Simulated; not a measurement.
# Vibrational modes of PbO

PbO in the tetragonal space group P4/nmm. Drawn are two of the zone-centre modes. The arrows give direction and relative size of each atom's displacement. Modes computed with r²SCAN+rvv10 by finite displacements in a 1 × 1 × 1 supercell (a plane-wave cutoff of 500 eV and 6 × 6 × 6 k-points for the unit cell), at the computed lattice constants.

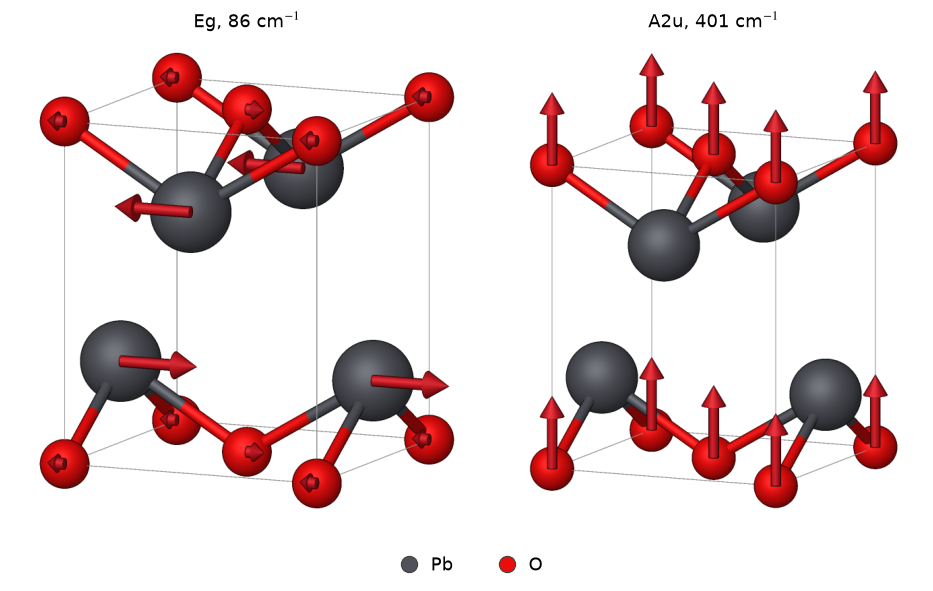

The Eg mode at 86 cm⁻¹ is twofold, so the motion can also point elsewhere; in it Pb has 100 % of the kinetic energy. The A2u mode at 401 cm⁻¹: O has 93 % of the kinetic energy.

The run (finite-displacement phonons, r2SCAN+rVV10, PbO, 4 atoms, k-mesh 6×6×6, cutoff 500 eV, supercell 1×1×1) took 1.9 min on 4 threads of Intel Xeon at 2.50GHz (Skylake/Cascade Lake), shared host.
